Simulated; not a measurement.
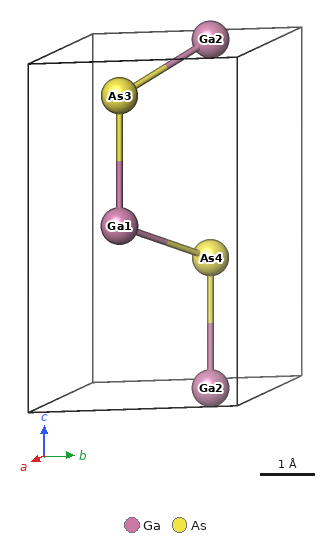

The starting structure (ball-and-stick view of the cell of the calculation, seen slightly off an axis; atoms are numbered from 1 in the order of the input). Near neighbours in the crystal (not all of them lie inside the picture): Ga has 4 As at 2.46 to 2.47 Å; As has 4 Ga at 2.46 to 2.47 Å.

# Geometry relaxation, with input and output: GaAs

GaAs (P6₃mc, 4 atoms in the cell), computed with DFT PBE, scalar-relativistic, plane waves, PAW, no spin polarisation.

The structure was made by swapping elements on the sites of another compound; it need not be a known phase. It belongs to a series of runs on one base structure; here: P -> As on all its sites, cell and atoms relaxed. Figures and captions count atoms from 1; the log counts them from 0 in places.

### Input
```yaml
crystal:
  lattice:
    - [4.0140758738, 0.0, 0.0]
    - [-2.0070379369, 3.4762916794, 0.0]
    - [0.0, 0.0, 6.6128976625]
  atoms:
    - { symbol: Ga, position: [0.6666666667, 0.3333333333, 0.4999503398] }
    - { symbol: Ga, position: [0.3333333333, 0.6666666667, -4.96602e-05] }
    - { symbol: As, position: [0.6666666667, 0.3333333333, 0.8740496602] }
    - { symbol: As, position: [0.3333333333, 0.6666666667, 0.3740496602] }
basis:
  ecutwfc: 420
kpoints:
  mp_grid: { grid: [12, 12, 6] }
hamiltonian:
  xc: pbe
scf:
  occupations: { method: gaussian, width: 0.02 }
output:
  forces: true
  stress: true
  eigenvalues: true
relax:
  adjacent_minimum: "off"
  f_tol: 0.01
  max_steps: 60
  cell: { stress_tol: 0.1 }
```

Machine: 1 thread of Arm Neoverse V2, 24 GiB of memory available, shared host.

Run as:
```bash
dft run input.yaml --threads 1 --pin off --max-ram 2560MiB --backend cpu --events-out ev --progress --plain --runs-dir out
```

### Log
```
Engine: dft, aarch64-unknown-linux-gnu
Pseudopotentials: kind: paw
Pseudopotential: Ga, paw, valence charge 13, recommended cutoff 420 eV (normal), Ga.paw
Pseudopotential: As, paw, valence charge 15, recommended cutoff 420 eV (normal), As.paw
Functional definition: PBE
  parameter kappa = 0.804
  parameter beta = 0.06672455060314922
  exchange = pbe_x(kappa = kappa, mu = beta*pi^2/3)
  correlation = pbe_c(beta = beta)
Crystal: 4 atoms, lattice volume = 92.277 Å³
Basis set: ecut = 420 eV, 1799 PW (Γ), exchange–correlation on 54×54×90 points (8 copies of the dense FFT grid, shifted against one another)
Bands: 34, of which v1, the nominal top of the filled ones, is band 28 counted from 1 (27 counted from 0)
Symmetry: 12 space group operations
Space group: P63mc (ITA 186), of the structure as read, at distance tolerance 4.5e-5 Å
k-points: 76 of 864 (time reversal used)
Non-local potential: Ga, projectors of the file, l = 0: 2, l = 1: 2, l = 2: 3, l = 3: 1
Non-local potential: As, projectors of the file, l = 0: 2, l = 1: 2, l = 2: 3, l = 3: 1
PAW form: soft (Blöchl's): semilocal exchange-correlation on the pseudo side does not see the compensation charge
PAW one-centre angular grid: Ga, 590 points (default); XC on 64 Gauss nodes
PAW one-centre angular grid: As, 590 points (default); XC on 64 Gauss nodes
Initial density: superposition of atomic densities (neutral atoms: chi_scale 0, normalization atom), corrected by the library's trained network
Initial wavefunctions: pseudopotential atomic-orbital guess
Functional: x = pbe(κ = 0.804, μ = 0.2195149727645171), c = pbe(β = 0.06672455060314922)
SCF iter   1: F=—  HF=-17279.662618 eV  |F-HF|=—  |Δ(HF+E_count)|=         —  Δρ=1.62e-3  dr2=4.01e-3  ethr=1.77e-3  ⟨swp⟩=6.1  Hψ=9553  notcnv=0
preconditioner: auto → Resta (q_TF=auto, 2.510 Å⁻¹)  ε∞=3.5  [insulator: Δε(μ)=0.358 eV  Ē_g=14.567 eV  σ=0.020 eV  W_gap=1.00  n_scr=22 (ndim 8)  ℏωp=23.2 eV  f_vac=0.088  D(μ)=0.00/eV (n_scr^D=0)  ε∞_Penn≈3.5]
SCF iter   2: F=—  HF=-17279.660613 eV  |F-HF|=—  |Δ(HF+E_count)|=   2.00e-3  Δρ=9.04e-4  dr2=9.36e-4  ethr=7.16e-6  ⟨swp⟩=2.0  Hψ=4907  notcnv=0  defer=109
SCF iter   3: F=—  HF=-17279.660467 eV  |F-HF|=—  |Δ(HF+E_count)|=   1.46e-4  Δρ=3.79e-4  dr2=2.17e-4  ethr=1.67e-6  ⟨swp⟩=2.0  Hψ=3834  notcnv=0  defer=109
SCF iter   4: F=—  HF=-17279.660497 eV  |F-HF|=—  |Δ(HF+E_count)|=   3.05e-5  Δρ=1.65e-4  dr2=2.76e-5  ethr=3.88e-7  ⟨swp⟩=2.0  Hψ=3077  notcnv=0  defer=109
SCF iter   5: F=—  HF=-17279.660501 eV  |F-HF|=—  |Δ(HF+E_count)|=   3.84e-6  Δρ=4.46e-5  dr2=2.24e-6  ethr=4.92e-8  ⟨swp⟩=2.0  Hψ=3843  notcnv=0  defer=109
SCF iter   6: F=-17279.660503 eV  HF=-17279.660503 eV  |F-HF|=8.92e-8  |Δ(HF+E_count)|=   1.80e-6  Δρ=9.96e-6  dr2=7.46e-8  ethr=1.79e-10  ⟨swp⟩=6.4  Hψ=12235  notcnv=0
SCF 1 converged in 6 iterations: F = -17279.660503 eV  dr2 = 7.46e-8
  greatest PAW one-centre occupation: 0.999 electrons in one spin orbital (limit 2), on the As atom at site 2 (counted from 0), in its partial waves of l = 2
relax step   1: F+E_penalty+E_count = -17279.66050283 eV  Δ(F+E_penalty+E_count) = +0.000e0 eV  max|allowed force component| = 2.809e-3 eV/Å  Δτ_max = 0.0000 Å  P = +1.745 GPa  Ω = 92.277 Å³  (6 SCF iters, dr2 threshold 1.00e-7 eV, accepted)
Crystal: 4 atoms, lattice volume = 94.398 Å³
Basis set: ecut = 420 eV, 1811 PW (Γ), exchange–correlation on 54×54×90 points (8 copies of the dense FFT grid, shifted against one another)
Initial density: handed on by an earlier stage of this run
Initial wavefunctions: those handed on with the density
iter 1 solved again at ethr=1.38e-6 eV; its pass at ethr=3.10e-3 eV (dr2=7.74e-4 eV) is discarded
SCF iter   1: F=—  HF=-17279.673100 eV  |F-HF|=—  |Δ(HF+E_count)|=         —  Δρ=8.22e-4  dr2=7.89e-4  ethr=1.38e-6  ⟨swp⟩=2.9  Hψ=14016  notcnv=0
preconditioner: auto → Resta (q_TF=auto, 2.501 Å⁻¹)  ε∞=3.5  [insulator: Δε(μ)=0.200 eV  Ē_g=14.455 eV  σ=0.020 eV  W_gap=1.00  n_scr=22 (ndim 8)  ℏωp=22.9 eV  f_vac=0.091  D(μ)=0.00/eV (n_scr^D=0)  ε∞_Penn≈3.5]
SCF iter   2: F=—  HF=-17279.673090 eV  |F-HF|=—  |Δ(HF+E_count)|=   9.63e-6  Δρ=5.11e-4  dr2=3.30e-4  ethr=1.38e-6  ⟨swp⟩=1.0  Hψ=2584  notcnv=0
SCF iter   3: F=—  HF=-17279.673131 eV  |F-HF|=—  |Δ(HF+E_count)|=   4.07e-5  Δρ=1.02e-4  dr2=1.48e-5  ethr=5.89e-7  ⟨swp⟩=2.8  Hψ=4382  notcnv=0
SCF iter   4: F=—  HF=-17279.673130 eV  |F-HF|=—  |Δ(HF+E_count)|=   9.26e-7  Δρ=6.04e-5  dr2=3.38e-6  ethr=2.65e-8  ⟨swp⟩=2.0  Hψ=4712  notcnv=0
SCF iter   5: F=—  HF=-17279.673138 eV  |F-HF|=—  |Δ(HF+E_count)|=   7.69e-6  Δρ=2.24e-5  dr2=4.59e-7  ethr=6.03e-9  ⟨swp⟩=2.0  Hψ=3952  notcnv=0
SCF iter   6: F=-17279.673138 eV  HF=-17279.673138 eV  |F-HF|=1.54e-7  |Δ(HF+E_count)|=   1.23e-7  Δρ=7.38e-6  dr2=5.88e-8  ethr=7.14e-10  ⟨swp⟩=5.1  Hψ=10915  notcnv=0
SCF 2 converged in 6 iterations: F = -17279.673138 eV  dr2 = 5.88e-8
relax step   2: F+E_penalty+E_count = -17279.67313812 eV  Δ(F+E_penalty+E_count) = -1.264e-2 eV  max|allowed force component| = 3.738e-3 eV/Å  Δτ_max = 0.0004 Å  P = +0.260 GPa  Ω = 94.398 Å³  energy of the carried Pulay correction = -4.387e-4 eV  (6 SCF iters, dr2 threshold 4.00e-7 eV, accepted)
Crystal: 4 atoms, lattice volume = 94.785 Å³
iter 1 solved again at ethr=5.94e-8 eV; its pass at ethr=3.10e-3 eV (dr2=3.33e-5 eV) is discarded
SCF iter   1: F=—  HF=-17279.673402 eV  |F-HF|=—  |Δ(HF+E_count)|=         —  Δρ=1.79e-4  dr2=3.05e-5  ethr=5.94e-8  ⟨swp⟩=2.0  Hψ=11804  notcnv=0
preconditioner: auto → Resta (q_TF=auto, 2.499 Å⁻¹)  ε∞=3.5  [insulator: Δε(μ)=0.175 eV  Ē_g=14.443 eV  σ=0.020 eV  W_gap=1.00  n_scr=22 (ndim 8)  ℏωp=22.9 eV  f_vac=0.087  D(μ)=0.00/eV (n_scr^D=0)  ε∞_Penn≈3.5]
SCF iter   2: F=—  HF=-17279.673385 eV  |F-HF|=—  |Δ(HF+E_count)|=   1.66e-5  Δρ=1.06e-4  dr2=1.24e-5  ethr=5.44e-8  ⟨swp⟩=1.0  Hψ=2584  notcnv=0
SCF iter   3: F=—  HF=-17279.673387 eV  |F-HF|=—  |Δ(HF+E_count)|=   1.64e-6  Δρ=1.84e-5  dr2=4.63e-7  ethr=2.22e-8  ⟨swp⟩=2.0  Hψ=3191  notcnv=0
SCF iter   4: F=-17279.673387 eV  HF=-17279.673387 eV  |F-HF|=2.12e-7  |Δ(HF+E_count)|=   1.82e-7  Δρ=1.21e-5  dr2=1.34e-7  ethr=3.35e-10  ⟨swp⟩=5.1  Hψ=10934  notcnv=0
SCF 3 converged in 4 iterations: F = -17279.673387 eV  dr2 = 1.34e-7
  greatest PAW one-centre occupation: 0.999 electrons in one spin orbital (limit 2), on the As atom at site 3 (counted from 0), in its partial waves of l = 2
relax step   3: F+E_penalty+E_count = -17279.67338718 eV  Δ(F+E_penalty+E_count) = -2.491e-4 eV  max|allowed force component| = 3.281e-3 eV/Å  Δτ_max = 0.0009 Å  P = +0.011 GPa  Ω = 94.785 Å³  energy of the carried Pulay correction = -5.175e-4 eV  (4 SCF iters, dr2 threshold 1.88e-7 eV, accepted)
Basis set: ecut = 420 eV, 1811 PW (Γ), exchange–correlation on 60×60×90 points (8 copies of the dense FFT grid, shifted against one another)
Initial wavefunctions: pseudopotential atomic-orbital guess (no wavefunctions were taken with the density)
iter 1 solved again at ethr=2.86e-7 eV; its pass at ethr=3.10e-3 eV (dr2=1.60e-4 eV) is discarded
SCF iter   1: F=—  HF=-17279.671265 eV  |F-HF|=—  |Δ(HF+E_count)|=         —  Δρ=3.27e-4  dr2=2.49e-6  ethr=2.86e-7  ⟨swp⟩=3.0  Hψ=15312  notcnv=0
preconditioner: auto → Resta (q_TF=auto, 2.499 Å⁻¹)  ε∞=3.5  [insulator: Δε(μ)=0.176 eV  Ē_g=14.445 eV  σ=0.020 eV  W_gap=1.00  n_scr=22 (ndim 8)  ℏωp=22.9 eV  f_vac=0.088  D(μ)=0.00/eV (n_scr^D=0)  ε∞_Penn≈3.5]
SCF iter   2: F=—  HF=-17279.673235 eV  |F-HF|=—  |Δ(HF+E_count)|=   1.97e-3  Δρ=1.66e-4  dr2=8.20e-7  ethr=4.45e-9  ⟨swp⟩=2.0  Hψ=3924  notcnv=0
SCF iter   3: F=—  HF=-17279.673888 eV  |F-HF|=—  |Δ(HF+E_count)|=   6.53e-4  Δρ=2.35e-5  dr2=7.23e-8  ethr=1.46e-9  ⟨swp⟩=2.0  Hψ=3926  notcnv=0
SCF iter   4: F=—  HF=-17279.673901 eV  |F-HF|=—  |Δ(HF+E_count)|=   1.25e-5  Δρ=3.92e-6  dr2=1.97e-8  ethr=1.29e-10  ⟨swp⟩=2.0  Hψ=3952  notcnv=0
SCF iter   5: F=—  HF=-17279.673901 eV  |F-HF|=—  |Δ(HF+E_count)|=   2.78e-8  Δρ=1.76e-6  dr2=6.03e-9  ethr=3.52e-11  ⟨swp⟩=2.0  Hψ=3885  notcnv=0
SCF iter   6: F=—  HF=-17279.673901 eV  |F-HF|=—  |Δ(HF+E_count)|=   1.16e-8  Δρ=5.55e-7  dr2=6.35e-10  ethr=1.08e-11  ⟨swp⟩=2.0  Hψ=3192  notcnv=0
SCF iter   7: F=-17279.673901 eV  HF=-17279.673901 eV  |F-HF|=4.37e-11  |Δ(HF+E_count)|=   1.31e-9  Δρ=1.70e-7  dr2=3.14e-11  ethr=1.00e-12  ⟨swp⟩=4.3  Hψ=9274  notcnv=0
SCF 4 converged in 7 iterations: F = -17279.673901 eV  dr2 = 3.14e-11
relax step   4: F+E_penalty+E_count = -17279.67390085 eV  Δ(F+E_penalty+E_count) = -5.137e-4 eV  max|allowed force component| = 3.245e-3 eV/Å  Δτ_max = 0.0000 Å  P = +0.011 GPa  Ω = 94.785 Å³  stress off target by 3.87e-2 GPa  SCF on the basis re-selected at this cell (its energy is not comparable with the rows above)  (7 SCF iters)
```

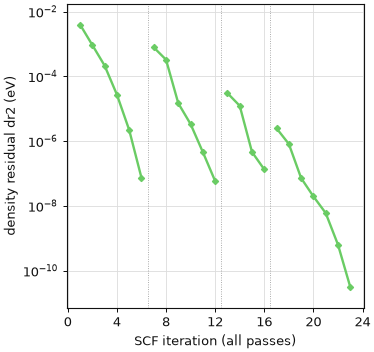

Convergence of the self-consistent field: density residual dr2 against the SCF iteration. The dotted lines part the SCF passes of the relaxation: geometry steps, rejected trials and re-solves on a re-selected basis. The passes take 6, 6, 4 and 7 iterations.

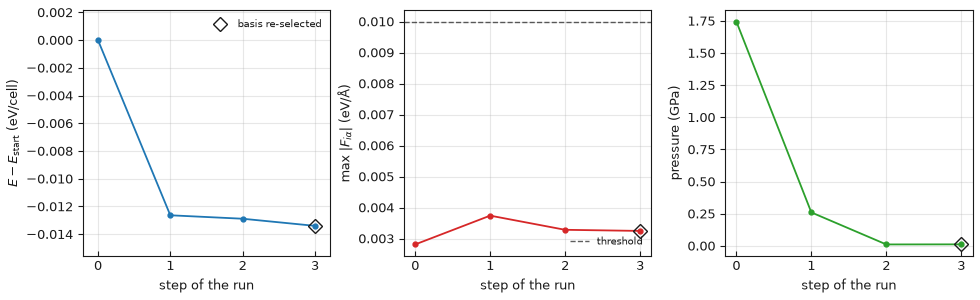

Progress of the relaxation, step by step (the first geometry is step 0 here and step 1 in the log).

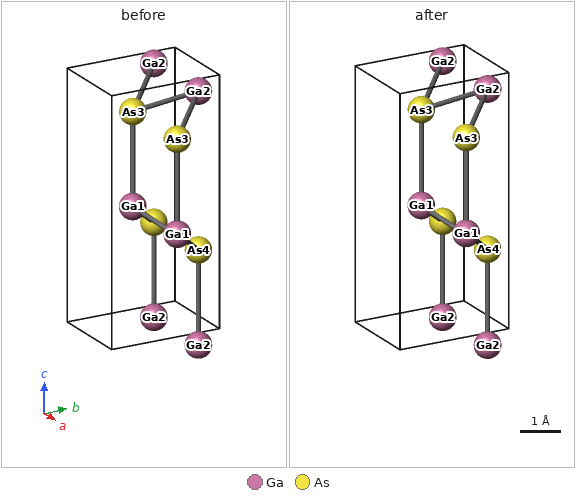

Before (left) and after (right) the relaxation, at one scale (ball-and-stick view of the cell of the calculation, repeated 2 × 1 × 1, seen slightly off an axis). The energy falls by 12.9 meV per cell of the calculation in 2 geometry steps. Largest force component: 0.0028 eV/Å at the start, 0.0032 eV/Å at the end. Pressure: 1.74 GPa at the start and 0.01 GPa at the end. The atoms keep their places relative to the cell (all moves are under 0.005 Å). The drawn cell changes as follows: a = b 4.014 → 4.050 Å (+0.9 %), c 6.613 → 6.672 Å (+0.9 %); the volume changes by +2.7 %. Distances before and after: Ga1–As3 2.474 → 2.497 Å, Ga1–As4 2.463 → 2.484 Å. The space group stays P6_3mc (No. 186). A last SCF at the same geometry on a re-selected plane-wave basis shifts the energy by −0.5 meV per cell of the calculation. (Atoms are counted from 1 in the order of the input.)

```
basis re-selected at this cell: Δ(F+E_penalty+E_count) = -5.137e-4 eV, ΔP = +0.001 GPa vs the last step (what re-selecting the basis moved, of the pressure what is left beyond the Pulay correction that the steps carried, after the strain that the cell walked since its last selection, with what the two solves' SCF thresholds leave and, on support functions, any second-order correction that the steps lacked; it is no measure of the basis error at this ecutwfc). The dense FFT grid was sized anew with the basis: this SCF ran on 30×30×45 points, the steps before it on 27×27×45, so part of this shift can come from that change (see relax.cell in the input reference). This SCF's stress stands 3.87e-2 GPa from its target on what of the cell is left free (relax.cell.stress_tol is 1.00e-1 GPa) and its largest allowed force component is 3.25e-3 eV/Å (relax.f_tol is 1.00e-2 eV/Å): within both
SCF converged after 7 iterations
Free energy (F): -17279.673901 eV
Harris-Foulkes:  -17279.673901 eV  (|F-HF|=4.37e-11)
Internal energy: -17279.673901 eV  (E = F + TS)
E sigma→0 (E₀):  -17279.673901 eV
Fermi energy:    7.724244 eV
--- Per-component energies (eV) ---
  E_band       = -654.537959
  E_kinetic    = 436.440062
  E_local      = -7984.065949  (includes V_loc(G=0)·N_el)
  E_nonlocal   = -491.397597
  E_hartree    = 4008.895616
  E_xc         = -295.633793
  E_vxc        = -273.229433  (∫ρ·V_xc dr)
  E_paw        = -7649.043034  (= ΣΔE_a)
  E_vpaw       = -360.076181  (= ΣTr[D̂ρ^β])
  E_aug_tail   = -0.000193  (compensation charges beyond the density's cutoff)
  E_ewald      = -5304.869012
  E_smearing   = -0.000000  (= −TS)
  E_closure    = 0.000000  (closes the sum)
  Σ components = -17279.673901   (vs F -17279.673901, Δ=0.00e0)
--- Forces (eV/Å), atoms counted from 1 ---
  atom   1  Ga     0.00000000     0.00000000     0.00324527
  atom   2  Ga     0.00000000    -0.00000000     0.00324527
  atom   3  As    -0.00000000     0.00000000    -0.00324514
  atom   4  As     0.00000000    -0.00000000    -0.00324514
  max |Σ_I F_I| component: 2.59e-7 eV/Å
--- Stress (GPa, compression-positive) ---
       -0.002230      -0.000000      -0.000000
        0.000000      -0.002230       0.000000
       -0.000000       0.000000       0.038733
  P = ⅓ Tr σ = 0.0114 GPa (0.114 kbar)
--- Band table (eV; the first three rows and the last of 76) ---
  k-point 0: bands = ["-27.5343", "-27.5341", "-27.5320", "-27.5320", "-27.5316", "-27.5316", "-27.5245", "-27.5245", "-27.5240", "-27.5240", "-7.2278", "-7.1617", "-7.1592", "-7.1592", "-7.1483", "-7.1483", "-7.0995", "-7.0995", "-7.0890", "-7.0890", "-4.8543", "-3.2466", "1.1633", "6.4572", "6.4572", "7.4666", "7.6358", "7.6358", "7.8111", "8.2463", "11.1293", "11.1293", "11.4807", "12.9597"]
  k-point 1: bands = ["-27.5343", "-27.5342", "-27.5319", "-27.5319", "-27.5316", "-27.5316", "-27.5244", "-27.5244", "-27.5240", "-27.5240", "-7.2236", "-7.1665", "-7.1587", "-7.1587", "-7.1492", "-7.1492", "-7.0987", "-7.0987", "-7.0896", "-7.0896", "-4.7788", "-3.4151", "1.4833", "6.2116", "6.5194", "6.5194", "7.5314", "7.5314", "8.3312", "8.8436", "11.2335", "11.2335", "11.4330", "12.7844"]
  k-point 2: bands = ["-27.5343", "-27.5342", "-27.5319", "-27.5319", "-27.5317", "-27.5317", "-27.5243", "-27.5243", "-27.5241", "-27.5241", "-7.2121", "-7.1792", "-7.1570", "-7.1570", "-7.1515", "-7.1515", "-7.0965", "-7.0965", "-7.0912", "-7.0912", "-4.5589", "-3.7995", "2.3174", "4.7955", "6.6981", "6.6981", "7.2730", "7.2730", "8.5776", "9.2357", "11.5155", "11.5155", "11.9601", "12.3766"]
  k-point 75: bands = ["-27.5337", "-27.5337", "-27.5316", "-27.5316", "-27.5315", "-27.5315", "-27.5239", "-27.5239", "-27.5239", "-27.5239", "-7.2407", "-7.2407", "-7.1355", "-7.1355", "-7.1337", "-7.1337", "-7.0968", "-7.0968", "-7.0962", "-7.0962", "-2.6951", "-2.6951", "1.1016", "1.1016", "4.0081", "4.0081", "5.9897", "5.9897", "9.6382", "9.6382", "12.3948", "12.3948", "13.6785", "13.6785"]
--- Relaxed structure (3 steps of the walk, 3 accepted, 1 SCFs on fresh bases) ---
  F+E_penalty+E_count = -17279.67390085 eV   max|allowed force component| = 3.245e-3 eV/Å   (the final SCF, on the basis selected at the relaxed cell)
  cell:  # Å, volume = 94.7853 Å³
    - [4.050075855154473, 0.0, 2.5661741503493317e-34]
    - [-2.0250379275772366, 3.507468577817758, -2.9536618418023556e-35]
    - [4.22758502180952e-34, 1.8789266763597868e-34, 6.672431899861248]
  atoms:
    - { symbol: Ga, position: [0.6666666666666666, 0.33333333333333326, 0.4998782425677648] }
    - { symbol: Ga, position: [0.33333333333333326, 0.6666666666666665, -0.0001217574322351063] }
    - { symbol: As, position: [0.6666666666666666, 0.33333333333333326, 0.874121757432235] }
    - { symbol: As, position: [0.33333333333333326, 0.6666666666666665, 0.374121757432235] }
```

### Trajectory as extended XYZ (Å, eV, eV/Å), 4 frames, from step=1 to step=4
```
4
Lattice="4.0141 0.0000 0.0000 -2.0070 3.4763 0.0000 0.0000 0.0000 6.6129" Properties=species:S:1:pos:R:3:forces:R:3 step=1 energy=-17279.66050 pressure_GPa=1.74
Ga    2.0070    1.1588    3.3061    0.0000   0.0000   0.0028
Ga    0.0000    2.3175   -0.0003    0.0000   0.0000   0.0028
As    2.0070    1.1588    5.7800    0.0000   0.0000  -0.0028
As    0.0000    2.3175    2.4736    0.0000   0.0000  -0.0028
4
Lattice="4.0432 0.0000 0.0000 -2.0216 3.5015 0.0000 0.0000 0.0000 6.6679" Properties=species:S:1:pos:R:3:forces:R:3 step=2 energy=-17279.67314 pressure_GPa=0.26
Ga    2.0216    1.1672    3.3341    0.0000   0.0000  -0.0037
Ga    0.0000    2.3343    0.0001    0.0000   0.0000  -0.0037
As    2.0216    1.1672    5.8277    0.0000   0.0000   0.0037
As    0.0000    2.3343    2.4937    0.0000   0.0000   0.0037
4
Lattice="4.0501 0.0000 0.0000 -2.0250 3.5075 0.0000 0.0000 0.0000 6.6724" Properties=species:S:1:pos:R:3:forces:R:3 step=3 energy=-17279.67339 pressure_GPa=0.01
Ga    2.0250    1.1692    3.3354    0.0000   0.0000   0.0033
Ga    0.0000    2.3383   -0.0008    0.0000   0.0000   0.0033
As    2.0250    1.1692    5.8325    0.0000   0.0000  -0.0033
As    0.0000    2.3383    2.4963    0.0000   0.0000  -0.0033
4
Lattice="4.0501 0.0000 0.0000 -2.0250 3.5075 0.0000 0.0000 0.0000 6.6724" Properties=species:S:1:pos:R:3:forces:R:3 step=4 energy=-17279.67390 pressure_GPa=0.01
Ga    2.0250    1.1692    3.3354    0.0000   0.0000   0.0032
Ga    0.0000    2.3383   -0.0008    0.0000   0.0000   0.0032
As    2.0250    1.1692    5.8325    0.0000   0.0000  -0.0032
As    0.0000    2.3383    2.4963    0.0000   0.0000  -0.0032
```

### Key numbers

- outcome: converged
- space group (tolerance 0.01 Å): P6₃mc (186)
- electrons treated: 56
- free energy: −17279.6739 eV
- Fermi energy: 7.724 eV
- gap on the k-point mesh: 0.18 eV
- pressure: 0.01 GPa
- final volume: 94.79 Å³
- largest force (length of the vector) at the end: 0.003 eV/Å
- final cell: a = 4.050 Å, b = 4.050 Å, c = 6.672 Å, α = 90.00°, β = 90.00°, γ = 120.00°
- wall time: 78 s
- peak memory: 0.46 GiB
